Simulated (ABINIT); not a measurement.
# Quasiparticle gap of FeS2 (Marcasite) in ABINIT

Wanted: ground state, empty states, screening and self-energy for FeS2 (Marcasite).

Method: PBE and many-body steps on it, plane waves, in ABINIT 10.8.3.

The database entry behind the starting cell differs from later determinations by our own check (an axis about 0.6 % short against later determinations), so it need not match the best structure at ambient conditions.

## Step 1: The starting structure

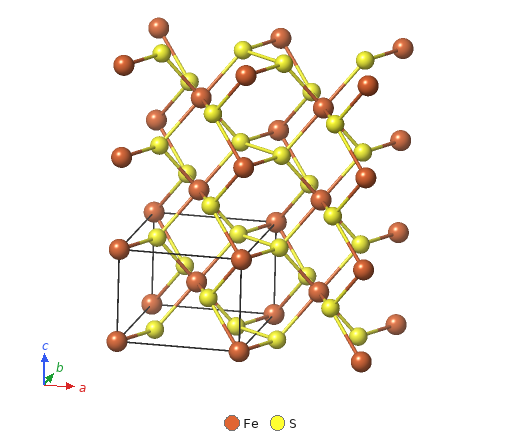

Start, viewed slightly off an axis; iron orange, sulfur yellow. 2×1×3 cells are drawn. Some periodic images of atoms are drawn too.

The cell and positions come from the Crystallography Open Database and are kept as given unless a step says otherwise.

## Step 2: Ground state

This step: ABINIT 10.8.3; DFT, PBE, plane waves, norm-conserving pseudopotentials.

The ground-state density comes first.

The input, run.abi:

```
acell 3*1.0 Angstrom
rprim 
  4.440000000000 0.000000000000 0.000000000000
  0.000000000000 5.390000000000 0.000000000000
  0.000000000000 0.000000000000 3.370000000000
ntypat 2
znucl 26 16
natom 6
typat 1 1 2 2 2 2
xred 
  0.000000000000 0.000000000000 0.000000000000
  0.500000000000 0.500000000000 0.500000000000
  0.203000000000 0.375000000000 0.000000000000
  0.297000000000 0.875000000000 0.500000000000
  0.797000000000 0.625000000000 0.000000000000
  0.703000000000 0.125000000000 0.500000000000
pp_dirpath "pseudos"
pseudos "Fe.upf, S.upf"
ecut 41
ngkpt 6 4 6
nshiftk 1
shiftk 0 0 0
kptopt 1
chksymbreak 0
nband 35
occopt 1
tolvrs 1e-10
nstep 60
prtwf 0
optforces 0
optstress 0
indata_prefix "in"
outdata_prefix "out"
tmpdata_prefix "tmp"
```

On the command line:

```console
OMP_NUM_THREADS=1 mpirun -n 4 abinit run.abi > log
```

Numbers of over 12 decimals in the logs are rounded to 6 here.

The log of the run:

```text
.Version 10.8.3 of ABINIT. v10.8.2 released Aug 2026.

 Symmetries : space group Pn n m (# 58); Bravais oP (primitive ortho.)
================================================================================
 Values of the parameters that define the memory need of the present run
     intxc =       0    ionmov =       0      iscf =       7    lmnmax =       6
     lnmax =       6     mgfft =      60  mpssoang =       3    mqgrid =    3001
     natom =       6  nloc_mem =       1    nspden =       1   nspinor =       1
    nsppol =       1      nsym =       8    n1xccc =    2501    ntypat =       2
    occopt =       1   xclevel =       2
-    mband =          35        mffmem =           1         mkmem =          12
       mpw =        6844          nfft =      120000          nkpt =          48
================================================================================
  Rough estimation (10% accuracy) of disk space for files :
================================================================================

--------------------------------------------------------------------------------
------------- Echo of variables that govern the present computation ------------
--------------------------------------------------------------------------------
 -outvars: echo values of preprocessed input variables --------
            acell      1.8897261259E+00  1.8897261259E+00  1.8897261259E+00 Bohr

      chksymbreak           0
             ecut      4.10000000E+01 Hartree
-          fftalg         312

              ixc     -101130
              kpt      0.00000000E+00  0.00000000E+00  0.00000000E+00
                       1.66666667E-01  0.00000000E+00  0.00000000E+00
                       3.33333333E-01  0.00000000E+00  0.00000000E+00
                       5.00000000E-01  0.00000000E+00  0.00000000E+00
                       0.00000000E+00  2.50000000E-01  0.00000000E+00
                       1.66666667E-01  2.50000000E-01  0.00000000E+00
                       3.33333333E-01  2.50000000E-01  0.00000000E+00
                       5.00000000E-01  2.50000000E-01  0.00000000E+00
                       0.00000000E+00  5.00000000E-01  0.00000000E+00
   [... 37 further rows ...]
                       3.33333333E-01  5.00000000E-01  5.00000000E-01
                       5.00000000E-01  5.00000000E-01  5.00000000E-01
         kptrlatt        6    0    0      0    4    0      0    0    6
          kptrlen      3.82102623E+01
P           mkmem          12
            natom           6
            nband          35
            ngfft          50      60      40
             nkpt          48
            nstep          60
             nsym           8
           ntypat           2
              occ      2.000000  2.000000  2.000000  2.000000  2.000000  2.000000
                       2.000000  2.000000  2.000000  2.000000  2.000000  2.000000
                       2.000000  2.000000  2.000000  2.000000  2.000000  2.000000
                       2.000000  2.000000  2.000000  2.000000  2.000000  2.000000
                       2.000000  2.000000  2.000000  2.000000  0.000000  0.000000
                       0.000000  0.000000  0.000000  0.000000  0.000000
        optforces           0
        optstress           0
            prtwf           0
            rprim      4.4400000000E+00  0.0000000000E+00  0.0000000000E+00
[...]
spgroup          58

           tolvrs      1.00000000E-10

             xred      0.0000000000E+00  0.0000000000E+00  0.0000000000E+00
[...]
znucl       26.00000   16.00000

================================================================================

 chkinp: Checking input parameters for consistency.

================================================================================
== DATASET  1 ==================================================================
-   mpi_nproc: 4, omp_nthreads: 1 (-1 if OMP is not activated)

--- !DatasetInfo
iteration_state: {dtset: 1, }
dimensions: {natom: 6, nkpt: 48, mband: 35, nsppol: 1, nspinor: 1, nspden: 1, mpw: 6844, }
cutoff_energies: {ecut:  41.0, pawecutdg:  -1.0, }
electrons: {nelect:   5.60000000E+01, charge:   0.00000000E+00, occopt:   1.00000000E+00, tsmear:   1.00000000E-02, }

 Real(R)+Recip(G) space primitive vectors, cartesian coordinates (Bohr,Bohr^-1):
 R(1)=  8.3903840  0.0000000  0.0000000  G(1)=  0.1191841  0.0000000  0.0000000
 R(2)=  0.0000000 10.1856238  0.0000000  G(2)=  0.0000000  0.0981776  0.0000000
 R(3)=  0.0000000  0.0000000  6.3683770  G(3)=  0.0000000  0.0000000  0.1570259
 Unit cell volume ucvol=  5.4424975E+02 bohr^3
 Angles (23,13,12)=  9.00000000E+01  9.00000000E+01  9.00000000E+01 degrees

 getcut: wavevector=  0.0000  0.0000  0.0000  ngfft=  50  60  40
         ecut(hartree)=     41.000   => boxcut(ratio)=   2.04365

--- Pseudopotential description ------------------------------------------------
- Fe Generated using ONCVPSP code by D. R. Hamann
- 26.00000  16.00000  171031                  znucl, zion, pspdat
12 -101130 2 -1 1426                          pspcod,pspxc,lmax,lloc,mmax
     nproj     2     2     2
  pspatm : epsatm=   15.00261711
         --- l  ekb(1:nproj) -->
[...]
pspatm: atomic psp has been read  and splines computed

- S Generated using ONCVPSP code by D. R. Hamann
- 16.00000   6.00000  171031                  znucl, zion, pspdat
12 -101130 2 -1 1146                          pspcod,pspxc,lmax,lloc,mmax
     nproj     2     2     2
  pspatm : epsatm=    9.01821529
         --- l  ekb(1:nproj) -->
[...]
pspatm: atomic psp has been read  and splines computed

   3.70037334E+03                                ecore*ucvol(ha*bohr**3)
--------------------------------------------------------------------------------

_setup2: Arith. and geom. avg. npw (full set) are    6825.021    6825.012

================================================================================

--- !BeginCycle
iteration_state: {dtset: 1, }
solver: {iscf: 7, nstep: 60, nline: 4, wfoptalg: 0, }
tolerances: {tolvrs: 1.00E-10, }

     iter   Etot(hartree)      deltaE(h)  residm     vres2
 ETOT  1  -293.48428608003    -2.935E+02 1.967E-01 1.346E+03
 ETOT  2  -285.06602034907     8.418E+00 4.930E-02 3.920E+04
 ETOT  3  -293.26461067840    -8.199E+00 2.028E-02 6.731E+03
 ETOT  4  -293.43050532243    -1.659E-01 5.024E-03 6.105E+03
 ETOT  5  -293.94081141252    -5.103E-01 1.952E-03 3.848E+03
 ETOT  6  -294.92158011979    -9.808E-01 4.064E-03 2.449E+01
 ETOT  7  -294.92978984164    -8.210E-03 9.414E-04 4.320E+00
 ETOT  8  -294.92963032271     1.595E-04 1.179E-03 4.487E+00
 ETOT  9  -294.93049060899    -8.603E-04 8.554E-04 3.338E-02
 ETOT 10  -294.93049803444    -7.425E-06 1.052E-03 2.363E-02
 ETOT 11  -294.93050392262    -5.888E-06 6.071E-04 9.450E-04
 ETOT 12  -294.93050429695    -3.743E-07 5.612E-04 8.148E-06
 ETOT 13  -294.93050430031    -3.362E-09 2.729E-04 3.979E-07
 ETOT 14  -294.93050430038    -7.412E-11 2.274E-04 1.888E-07
 ETOT 15  -294.93050430046    -7.850E-11 9.932E-05 1.111E-08
 ETOT 16  -294.93050430046     5.230E-12 1.174E-04 2.589E-10
 ETOT 17  -294.93050430046     7.390E-13 5.097E-05 9.181E-12

 At SCF step   17       vres2   =  9.18E-12 < tolvrs=  1.00E-10 =>converged.

--- !ResultsGS
iteration_state: {dtset: 1, }
comment   : Summary of ground state results
lattice_vectors:
- [  8.3903840,   0.0000000,   0.0000000, ]
- [  0.0000000,  10.1856238,   0.0000000, ]
- [  0.0000000,   0.0000000,   6.3683770, ]
lattice_lengths: [   8.39038,   10.18562,    6.36838, ]
lattice_angles: [ 90.000,  90.000,  90.000, ] # degrees, (23, 13, 12)
lattice_volume:   5.4424975E+02
convergence: {deltae:  7.390E-13, res2:  9.181E-12, residm:  5.097E-05, diffor:  0.000E+00, }
etotal    :  -2.94930504E+02
entropy   :   0.00000000E+00
fermie    :   3.46445869E-01
cartesian_stress_tensor: null
pressure_GPa: null
xred      :
- [  0.0000E+00,   0.0000E+00,   0.0000E+00, Fe]
- [  5.0000E-01,   5.0000E-01,   5.0000E-01, Fe]
- [  2.0300E-01,   3.7500E-01,   0.0000E+00,  S]
- [  2.9700E-01,   8.7500E-01,   5.0000E-01,  S]
- [  7.9700E-01,   6.2500E-01,   0.0000E+00,  S]
- [  7.0300E-01,   1.2500E-01,   5.0000E-01,  S]
cartesian_forces: null
force_length_stats: {min: null, max: null, mean: null, }

 Integrated electronic density in atomic spheres:
 ------------------------------------------------
 Atom  Sphere_radius  Integrated_density
[...]
================================================================================

 ----iterations are completed or convergence reached----

 Mean square residual over all n,k,spin=   11.022E-08; max=  50.972E-06
 reduced coordinates (array xred) for    6 atoms
[...]
0.203000000000      0.375000000000      0.000000000000
       0.297000000000      0.875000000000      0.500000000000
       0.797000000000      0.625000000000      0.000000000000
       0.703000000000      0.125000000000      0.500000000000
 rms dE/dt=  0.0000E+00; max dE/dt=  0.0000E+00; dE/dt below (all hartree)
    1       0.000000000000      0.000000000000      0.000000000000
    2       0.000000000000      0.000000000000      0.000000000000
    3       0.000000000000      0.000000000000      0.000000000000
    4       0.000000000000      0.000000000000      0.000000000000
    5       0.000000000000      0.000000000000      0.000000000000
    6       0.000000000000      0.000000000000      0.000000000000

 cartesian coordinates (angstrom) at end:
    1      0.000000     0.000000     0.000000
    2      2.220000     2.695000     1.685000
    3      0.901320     2.021250     0.000000
    4      1.318680     4.716250     1.685000
    5      3.538680     3.368750     0.000000
    6      3.121320     0.673750     1.685000
 length scales=  1.889726125908  1.889726125908  1.889726125908 bohr
              =  1.000000000000  1.000000000000  1.000000000000 angstroms
 prteigrs : about to open file out_EIG
 Fermi (or HOMO) energy (hartree) =   0.34645   Average Vxc (hartree)=  -0.44372
 Eigenvalues (hartree) for nkpt=  48  k points:
 kpt#   1, nband= 35, wtk=  0.00694, kpt=  0.0000  0.0000  0.0000 (reduced coord)
  -2.83737   -2.83736   -1.59501   -1.59497   -1.59034   -1.59033   -1.58832   -1.58829
  -0.27209   -0.18360   -0.11624   -0.08935    0.06389    0.11810    0.14144    0.16278
   0.19123    0.19608    0.20810    0.21358    0.22006    0.29362    0.29392    0.30449
   0.31083    0.31753    0.31890    0.32806    0.38899    0.39869    0.44483    0.45950
   0.46966    0.48453    0.54175
 prteigrs : prtvol=0 or 1, do not print more k-points.

--- !EnergyTerms
iteration_state     : {dtset: 1, }
comment             : Components of total free energy in Hartree
kinetic             :  1.30601166799505E+02
hartree             :  9.39314688186160E+01
xc                  : -4.83963493338893E+01
Ewald energy        : -1.82980126875910E+02
psp_core            :  6.79903544572111E+00
local_psp           : -2.87213764186709E+02
non_local_psp       : -7.67193496778915E+00
total_energy        : -2.94930504300456E+02
total_energy_eV     : -8.02546786824168E+03
band_energy         : -2.44693441994139E+01

== END DATASET(S) ==============================================================
================================================================================

 -outvars: echo values of variables after computation  --------
           etotal     -2.9493050430E+02
            nband          35
             nkpt          48
          spgroup          58
 [... the other variables as echoed above ...]

 Calculation completed.
```

Wall time 3.2 min (4 MPI ranks of Arm Neoverse V1, shared host); peak memory 0.5 GiB.

Numbers from this step:

```yaml
total_energy: -8025.4679 eV
gap: 0.8365 eV
k_of_the_valence_top: 0.3333, 0, 0.1667
k_of_the_conduction_bottom: 0, 0.5, 0.5
least_direct_gap: 1.128 eV
```

The gap is indirect, with the least direct gap 0.29 eV higher.

[end of part 1 of 3]

[Paths, hosts, dates, memory and timing lines, banners, echoed tables and standing remarks are left out of the program output.]

[Logs are printed without paths, hosts, clocks, repeated set-up lines and the standing remarks that a program may print on its own settings, such as how far it seeks lower states.]

[Runs of the session that timed out or met a known fault of the program may be left out.]

[Hosts, paths, dates, database ids (printed as entryN), source tags and the programs' standing remarks are cut or masked in the printed files.]

[G0W0 gaps are taken among the corrected bands and points alone; a level outside them can change the order at an edge.]

[Where the unnamed code stands beside ABINIT at settings called matched, ABINIT's density can come from a denser mesh and the files from another edition; pairs whose starting gaps differed by over 0.03 eV were left out, so agreement reads better than it is.]
